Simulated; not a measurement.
**SiGeC (triplet): geometry optimisation**

Aim: relax a generated start of SiGeC (triplet) and see which bonds hold.

Computed with an electronic-structure code, Gaussian basis. Level: UKS PBE0/def2-TZVP.

### Step 1. The system as given

3 atoms, charge 0, spin multiplicity 3.

Atoms are counted from 1 here; the program's logs count them from 0.

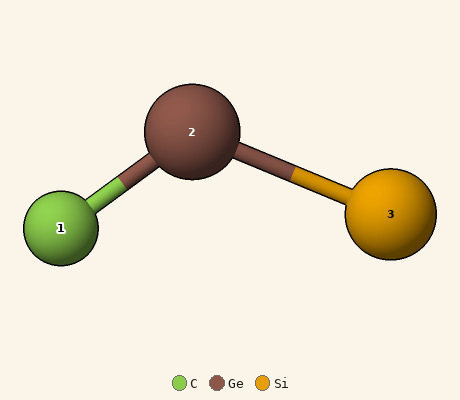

The starting geometry (carbon green, germanium brown, silicon amber); atoms are numbered from 1 in the order of the file.

Coordinates:

| atom | x (Å) | y (Å) | z (Å) |
| --- | --- | --- | --- |
| C1 | -1.8614 | -0.6534 | -0.0061 |
| Ge2 | -0.3777 | 0.3540 | 0.0029 |
| Si3 | 1.7729 | -0.6363 | -0.0049 |

The start was built by rule and, where that kept it together, relaxed with GFN2-xTB. Sticks and bond lists go by distance. No spin-orbit coupling is included. 

### Step 2. The run

File in.yaml:

```yaml
crystal:
  periodic: [false, false, false]
  atoms:
    - {symbol: C, position_ang: [-1.861370, -0.653401, -0.006054]}
    - {symbol: Ge, position_ang: [-0.377721, 0.354039, 0.002899]}
    - {symbol: Si, position_ang: [1.772944, -0.636257, -0.004909]}
basis:
  gaussian: {orbitals: def2-TZVP}
magnetization: {spin_polarized: true, initial_magnetization: 2}
hamiltonian: {xc: pbe0}
relax: {f_tol: 0.004, max_steps: 80}
```

Launch:

```
$ dft run in.yaml --threads 1 --pin off --events-out ev --progress --plain --max-ram 2176MiB
```

The log of the run:

```text
Functional definition: PBE0
  name "PBE0"
  cite "Adamo & Barone, J. Chem. Phys. 110, 6158 (1999) doi:10.1063/1.478522"
  cite "Perdew, Burke & Ernzerhof, Phys. Rev. Lett. 77, 3865 (1996) doi:10.1103/PhysRevLett.77.3865"
  parent pbe
  parameter a = 0.25
  parameter kappa = 0.804
  parameter beta = 0.06672455060314922
  exchange = (1 - a)*pbe_x(kappa = kappa, mu = beta*pi^2/3) + a*exact_x
  correlation = pbe_c(beta = beta)
849 factors; their error is unknown
mean field evaluation 1: about -65397.2586 eV, gradient 5.1e1 eV
mean field evaluation 2: about -65258.2180 eV, gradient 1.1e2 eV
mean field evaluation 4: about -65409.8544 eV, gradient 2.4e1 eV
mean field evaluation 8: about -65413.5512 eV, gradient 5.3e-1 eV
mean field evaluation 16: about -65413.9314 eV, gradient 1.0e-1 eV
mean field evaluation 32: about -65413.9318 eV, gradient 1.1e-5 eV
mean field evaluation 64: about -65413.9318 eV, gradient 3.4e-4 eV
mean field evaluation 96: about -65413.8036 eV, gradient 8.3e-1 eV
mean field -65413.93568604 eV, -2403.9177973040 hartree, gradient 9.0e-6 eV, S^2 2.465017; 10 other end points of the search recorded, 0 dependent functions left out
the calculation of the forces begins
reference -65413.93570934 eV, -2403.9177981603 hartree; 27, 25 occupied and 89, 91 virtual orbitals, 849 factors
relax step   1: F+E_penalty+E_count = -65413.93568604 eV  Δ(F+E_penalty+E_count) = +0.000e0 eV  max|allowed force component| = 4.502e-1 eV/Å  Δτ_max = 0.0000 Å  (448 SCF iters, accepted)
these checks for a lower state are left out or cut short: starts, cluster_reference, orbital_swaps, neighbouring_geometries, increment
849 factors; their error is unknown
mean field evaluation 128: about -65413.9656 eV, gradient 4.7e-6 eV
mean field -65413.96558761 eV, -2403.9188961663 hartree, gradient 1.8e-8 eV, S^2 2.440747; 0 other end points of the search recorded, 0 dependent functions left out
the calculation of the forces begins
reference -65413.96561101 eV, -2403.9188970262 hartree; 27, 25 occupied and 89, 91 virtual orbitals, 849 factors
relax step   2: F+E_penalty+E_count = -65413.96558761 eV  Δ(F+E_penalty+E_count) = -2.990e-2 eV  max|allowed force component| = 2.907e-1 eV/Å  Δτ_max = 0.0682 Å  (162 SCF iters, accepted)
these checks for a lower state are left out or cut short: starts, cluster_reference, orbital_swaps, neighbouring_geometries, increment
849 factors; their error is unknown
mean field -65414.01664454 eV, -2403.9207724740 hartree, gradient 4.9e-6 eV, S^2 2.333593; 0 other end points of the search recorded, 0 dependent functions left out
the calculation of the forces begins
reference -65414.01666751 eV, -2403.9207733180 hartree; 27, 25 occupied and 89, 91 virtual orbitals, 849 factors
relax step   3: F+E_penalty+E_count = -65414.01664454 eV  Δ(F+E_penalty+E_count) = -5.106e-2 eV  max|allowed force component| = 1.007e0 eV/Å  Δτ_max = 0.1952 Å  (71 SCF iters, accepted)
these checks for a lower state are left out or cut short: starts, cluster_reference, orbital_swaps, neighbouring_geometries, increment
849 factors; their error is unknown
mean field -65414.04157648 eV, -2403.9216887056 hartree, gradient 1.1e-5 eV, S^2 2.285686; 0 other end points of the search recorded, 0 dependent functions left out
the calculation of the forces begins
reference -65414.04159931 eV, -2403.9216895446 hartree; 27, 25 occupied and 89, 91 virtual orbitals, 849 factors
relax step   4: F+E_penalty+E_count = -65414.04157648 eV  Δ(F+E_penalty+E_count) = -2.493e-2 eV  max|allowed force component| = 5.980e-1 eV/Å  Δτ_max = 0.0301 Å  (69 SCF iters, accepted)
these checks for a lower state are left out or cut short: starts, cluster_reference, orbital_swaps, neighbouring_geometries, increment
849 factors; their error is unknown
mean field evaluation 160: about -65414.1911 eV, gradient 1.9e-1 eV
mean field -65414.49979542 eV, -2403.9385279414 hartree, gradient 6.7e-6 eV, S^2 2.258539; 0 other end points of the search recorded, 0 dependent functions left out
the calculation of the forces begins
reference -65414.49981764 eV, -2403.9385287579 hartree; 27, 25 occupied and 89, 91 virtual orbitals, 849 factors
relax step   5: F+E_penalty+E_count = -65414.49979542 eV  Δ(F+E_penalty+E_count) = -4.582e-1 eV  max|allowed force component| = 2.058e0 eV/Å  Δτ_max = 0.1967 Å  (134 SCF iters, accepted)
these checks for a lower state are left out or cut short: starts, cluster_reference, orbital_swaps, neighbouring_geometries, increment
849 factors; their error is unknown
mean field -65415.35851894 eV, -2403.9700854486 hartree, gradient 2.6e-5 eV, S^2 2.071502; 0 other end points of the search recorded, 0 dependent functions left out
the calculation of the forces begins
reference -65415.35854080 eV, -2403.9700862518 hartree; 27, 25 occupied and 89, 91 virtual orbitals, 849 factors
relax step   6: F+E_penalty+E_count = -65415.35851894 eV  Δ(F+E_penalty+E_count) = -8.587e-1 eV  max|allowed force component| = 2.664e0 eV/Å  Δτ_max = 0.1957 Å  (72 SCF iters, accepted)
these checks for a lower state are left out or cut short: starts, cluster_reference, orbital_swaps, neighbouring_geometries, increment
849 factors; their error is unknown
mean field evaluation 192: about -65415.3438 eV, gradient 8.2e-2 eV
mean field -65415.65271719 eV, -2403.9808970347 hartree, gradient 1.8e-5 eV, S^2 2.041082; 0 other end points of the search recorded, 0 dependent functions left out
the calculation of the forces begins
reference -65415.65273889 eV, -2403.9808978323 hartree; 27, 25 occupied and 89, 91 virtual orbitals, 849 factors
relax step   7: F+E_penalty+E_count = -65415.65271719 eV  Δ(F+E_penalty+E_count) = -2.942e-1 eV  max|allowed force component| = 2.553e0 eV/Å  Δτ_max = 0.0713 Å  (54 SCF iters, accepted)
these checks for a lower state are left out or cut short: starts, cluster_reference, orbital_swaps, neighbouring_geometries, increment
849 factors; their error is unknown
mean field -65416.44506628 eV, -2404.0100153268 hartree, gradient 1.2e-5 eV, S^2 2.016528; 0 other end points of the search recorded, 0 dependent functions left out
the calculation of the forces begins
reference -65416.44508764 eV, -2404.0100161116 hartree; 27, 25 occupied and 89, 91 virtual orbitals, 849 factors
relax step   8: F+E_penalty+E_count = -65416.44506628 eV  Δ(F+E_penalty+E_count) = -7.923e-1 eV  max|allowed force component| = 1.606e0 eV/Å  Δτ_max = 0.1950 Å  (57 SCF iters, accepted)
these checks for a lower state are left out or cut short: starts, cluster_reference, orbital_swaps, neighbouring_geometries, increment
849 factors; their error is unknown
mean field -65416.52762156 eV, -2404.0130491774 hartree, gradient 1.7e-6 eV, S^2 2.014736; 0 other end points of the search recorded, 0 dependent functions left out
the calculation of the forces begins
reference -65416.52764279 eV, -2404.0130499576 hartree; 27, 25 occupied and 89, 91 virtual orbitals, 849 factors
relax step   9: F+E_penalty+E_count = -65416.52762156 eV  Δ(F+E_penalty+E_count) = -8.256e-2 eV  max|allowed force component| = 1.188e0 eV/Å  Δτ_max = 0.0413 Å  (93 SCF iters, accepted)
these checks for a lower state are left out or cut short: starts, cluster_reference, orbital_swaps, neighbouring_geometries, increment
849 factors; their error is unknown
mean field evaluation 224: about -65416.1804 eV, gradient 5.9e0 eV
mean field -65416.63501149 eV, -2404.0169956844 hartree, gradient 1.6e-6 eV, S^2 2.014090; 0 other end points of the search recorded, 0 dependent functions left out
the calculation of the forces begins
reference -65416.63503248 eV, -2404.0169964557 hartree; 27, 25 occupied and 89, 91 virtual orbitals, 849 factors
relax step  10: F+E_penalty+E_count = -65416.63501149 eV  Δ(F+E_penalty+E_count) = -1.074e-1 eV  max|allowed force component| = 8.708e-1 eV/Å  Δτ_max = 0.0868 Å  (81 SCF iters, accepted)
these checks for a lower state are left out or cut short: starts, cluster_reference, orbital_swaps, neighbouring_geometries, increment
849 factors; their error is unknown
mean field -65416.50232903 eV, -2404.0121196940 hartree, gradient 2.3e-5 eV, S^2 2.014286; 0 other end points of the search recorded, 0 dependent functions left out
the calculation of the forces begins
reference -65416.50235000 eV, -2404.0121204646 hartree; 27, 25 occupied and 89, 91 virtual orbitals, 849 factors
relax step  11: F+E_penalty+E_count = -65416.50232903 eV  Δ(F+E_penalty+E_count) = +1.327e-1 eV  max|allowed force component| = 4.874e0 eV/Å  Δτ_max = 0.1907 Å  (54 SCF iters, rejected (line search))
these checks for a lower state are left out or cut short: starts, cluster_reference, orbital_swaps, neighbouring_geometries, increment
849 factors; their error is unknown
mean field evaluation 256: about -65416.7374 eV, gradient 3.6e-4 eV
mean field -65416.73736979 eV, -2404.0207572827 hartree, gradient 2.4e-5 eV, S^2 2.015337; 0 other end points of the search recorded, 0 dependent functions left out
the calculation of the forces begins
reference -65416.73739094 eV, -2404.0207580598 hartree; 27, 25 occupied and 89, 91 virtual orbitals, 849 factors
relax step  12: F+E_penalty+E_count = -65416.73736979 eV  Δ(F+E_penalty+E_count) = -1.024e-1 eV  max|allowed force component| = 8.169e-1 eV/Å  Δτ_max = 0.0572 Å  (66 SCF iters, accepted)
these checks for a lower state are left out or cut short: starts, cluster_reference, orbital_swaps, neighbouring_geometries, increment
849 factors; their error is unknown
mean field -65416.73617913 eV, -2404.0207135267 hartree, gradient 3.2e-5 eV, S^2 2.016211; 0 other end points of the search recorded, 0 dependent functions left out
the calculation of the forces begins
reference -65416.73620008 eV, -2404.0207142967 hartree; 27, 25 occupied and 89, 91 virtual orbitals, 849 factors
relax step  13: F+E_penalty+E_count = -65416.73617913 eV  Δ(F+E_penalty+E_count) = +1.191e-3 eV  max|allowed force component| = 1.314e0 eV/Å  Δτ_max = 0.0974 Å  (52 SCF iters, rejected (line search))
these checks for a lower state are left out or cut short: starts, cluster_reference, orbital_swaps, neighbouring_geometries, increment
849 factors; their error is unknown
mean field -65416.77821612 eV, -2404.0222583576 hartree, gradient 1.5e-5 eV, S^2 2.015545; 0 other end points of the search recorded, 0 dependent functions left out
the calculation of the forces begins
reference -65416.77823718 eV, -2404.0222591316 hartree; 27, 25 occupied and 89, 91 virtual orbitals, 849 factors
relax step  14: F+E_penalty+E_count = -65416.77821612 eV  Δ(F+E_penalty+E_count) = -4.085e-2 eV  max|allowed force component| = 3.318e-1 eV/Å  Δτ_max = 0.0487 Å  (55 SCF iters, accepted)
these checks for a lower state are left out or cut short: starts, cluster_reference, orbital_swaps, neighbouring_geometries, increment
849 factors; their error is unknown
mean field evaluation 288: about -65416.7809 eV, gradient 2.1e-5 eV
mean field -65416.78094013 eV, -2404.0223584632 hartree, gradient 2.1e-5 eV, S^2 2.015855; 0 other end points of the search recorded, 0 dependent functions left out
the calculation of the forces begins
reference -65416.78096118 eV, -2404.0223592368 hartree; 27, 25 occupied and 89, 91 virtual orbitals, 849 factors
relax step  15: F+E_penalty+E_count = -65416.78094013 eV  Δ(F+E_penalty+E_count) = -2.724e-3 eV  max|allowed force component| = 9.177e-2 eV/Å  Δτ_max = 0.0115 Å  (52 SCF iters, accepted)
these checks for a lower state are left out or cut short: starts, cluster_reference, orbital_swaps, neighbouring_geometries, increment
849 factors; their error is unknown
mean field -65416.78122144 eV, -2404.0223688009 hartree, gradient 2.5e-5 eV, S^2 2.015793; 0 other end points of the search recorded, 0 dependent functions left out
the calculation of the forces begins
reference -65416.78124248 eV, -2404.0223695742 hartree; 27, 25 occupied and 89, 91 virtual orbitals, 849 factors
relax step  16: F+E_penalty+E_count = -65416.78122144 eV  Δ(F+E_penalty+E_count) = -2.813e-4 eV  max|allowed force component| = 1.365e-2 eV/Å  Δτ_max = 0.0047 Å  (52 SCF iters, accepted)
these checks for a lower state are left out or cut short: starts, cluster_reference, orbital_swaps, neighbouring_geometries, increment
849 factors; their error is unknown
mean field -65416.78122661 eV, -2404.0223689909 hartree, gradient 2.5e-5 eV, S^2 2.015799; 0 other end points of the search recorded, 0 dependent functions left out
the calculation of the forces begins
reference -65416.78124765 eV, -2404.0223697643 hartree; 27, 25 occupied and 89, 91 virtual orbitals, 849 factors
relax step  17: F+E_penalty+E_count = -65416.78122661 eV  Δ(F+E_penalty+E_count) = -5.171e-6 eV  max|allowed force component| = 4.053e-5 eV/Å  Δτ_max = 0.0006 Å  (36 SCF iters, accepted)
849 factors; their error is unknown
mean field evaluation 320: about -65416.7812 eV, gradient 1.2e-2 eV
mean field -65416.78122661 eV, -2404.0223689909 hartree, gradient 2.5e-5 eV, S^2 2.015799; 4 other end points of the search recorded, 0 dependent functions left out
the calculation of the forces begins
reference -65416.78124765 eV, -2404.0223697643 hartree; 27, 25 occupied and 89, 91 virtual orbitals, 849 factors
Total energy: -65416.78124765 eV, -2404.0223697643 hartree
Atom 0 at    -0.773505    -1.032846    -0.008973 Å, force    -0.000041    -0.000002    -0.000000 eV/Å
Atom 1 at    -0.643968     0.940832     0.007803 Å, force     0.000001    -0.000005    -0.000000 eV/Å
Atom 2 at     0.951326    -0.843606    -0.006894 Å, force     0.000039     0.000006     0.000000 eV/Å
Dipole moment:     0.285489     0.161283     0.001446 e Å
```

Run time: 1.8 min. Hardware: 1 thread of Intel Xeon 6975P-C, shared host; peak memory 0.43 GiB.

Step by step: (the energy doesn't fall at every step)

| step | energy from step 1 (eV) | largest force component (eV/Å) |
| --- | --- | --- |
| 1 | 0.0000 | 0.4502 |
| 2 | -0.0299 | 0.2907 |
| 3 | -0.0810 | 1.0070 |
| 4 | -0.1059 | 0.5980 |
| 5 | -0.5641 | 2.0582 |
| 6 | -1.4228 | 2.6638 |
| 7 | -1.7170 | 2.5532 |
| 8 | -2.5094 | 1.6059 |
| 9 | -2.5919 | 1.1877 |
| 10 | -2.6993 | 0.8708 |
| 11 | -2.5666 | 4.8741 |
| 12 | -2.8017 | 0.8169 |
| 13 | -2.8005 | 1.3138 |
| 14 | -2.8425 | 0.3318 |
| 15 | -2.8453 | 0.0918 |
| 16 | -2.8455 | 0.0136 |
| 17 | -2.8455 | 0.0000 |

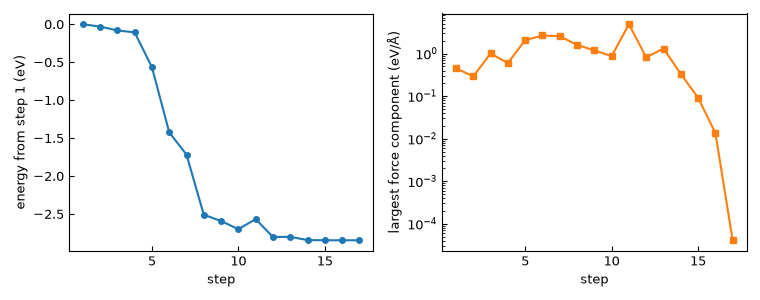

Energy and force, step by step.

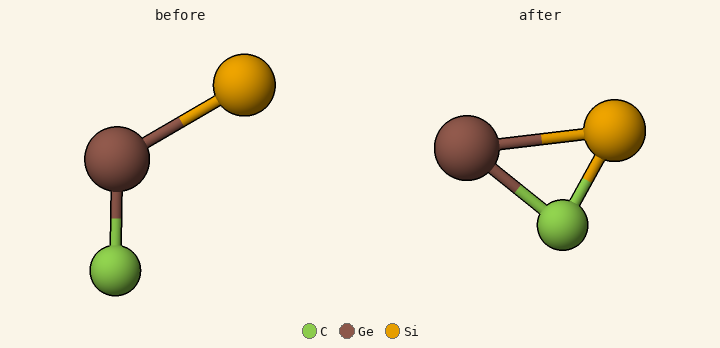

The geometry before (left) and after (right).

Distances of close pairs at the start and the end, largest changes first:

| bond | before (Å) | after (Å) | change (Å) |
| --- | --- | --- | --- |
| C1–Si3 | 3.634 | 1.735 | -1.899 |
| C1–Ge2 | 1.793 | 1.978 | +0.185 |
| Ge2–Si3 | 2.368 | 2.394 | +0.026 |

Mulliken charges at the end point, from the report:

| atom | value (e) |
| --- | --- |
| C1 | -0.20 |
| Ge2 | 0.13 |
| Si3 | 0.07 |

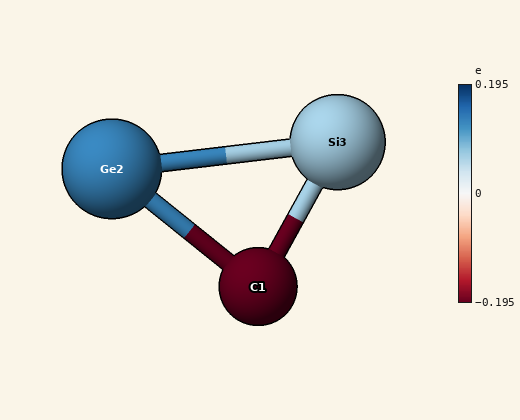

Mulliken charges at the end point, from the report, as colours on the atoms.

At the end: Bond lengths: C1–Ge2 1.978 Å, C1–Si3 1.735 Å, Ge2–Si3 2.394 Å. Angles: Ge2–C1–Si3 80.0°, C1–Ge2–Si3 45.6°, C1–Si3–Ge2 54.5°.

### Step 3. Results

| quantity | value |
| --- | --- |
| steps | 17 |
| energy gained | 2.846 eV |
| shift from the start (rms) | 0.899 Å |
| total energy | -65416.7812 eV |
| dipole moment | 1.57 D |
| ⟨S²⟩ | 2.016 |

**Reading.** By distance, C1–Si3 formed. C1–Si3 went from 3.634 to 1.735 Å. No vibrations were run, so this is a stationary point, not a proven minimum, and this spin need not be the ground state's.
